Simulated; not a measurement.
# NaCl: the dielectric function

NaCl (space group Fm3̄m, No. 225), a = 5.620 Å. The run used PBE, for independent particles, on a mesh of 10 × 10 × 10 k-points, with Gaussian lines of 0.25 eV full width.

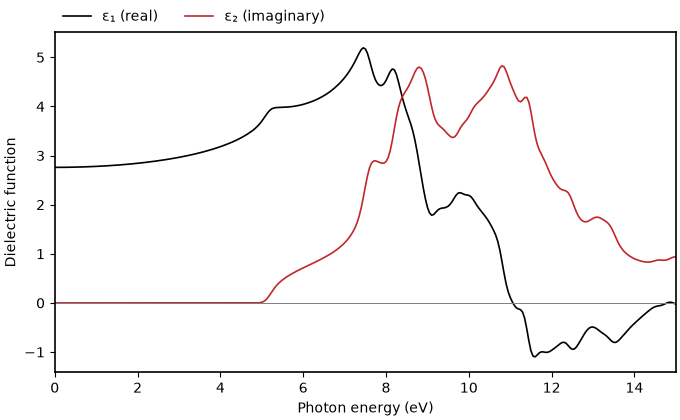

## Read from the plot

1. What refractive index does the plot give for light well below the gap?
2. At which photon energy is ε₂ largest?

## Answers

1. √2.76 = 1.66.
2. At 10.8 eV, though the peak at 8.8 eV comes close.

Small bumps, above all near the onset, can be left over from the k-mesh. The attraction between electron and hole is left out; with a gap this wide it binds excitons that shape the first part of a measured spectrum. Local fields are left out too. PBE as a rule gives too small a gap, so direct absorption probably starts at a higher energy in the real crystal.

Unless a measurement is named, the values are calculated.

Cost of the run (SCF and optical response, PBE, NaCl, 2 atoms, k-mesh 7×7×7, cutoff 420 eV, dense mesh 10×10×10): 3.8 s of wall time on 4 threads of Arm Neoverse V1, shared host.
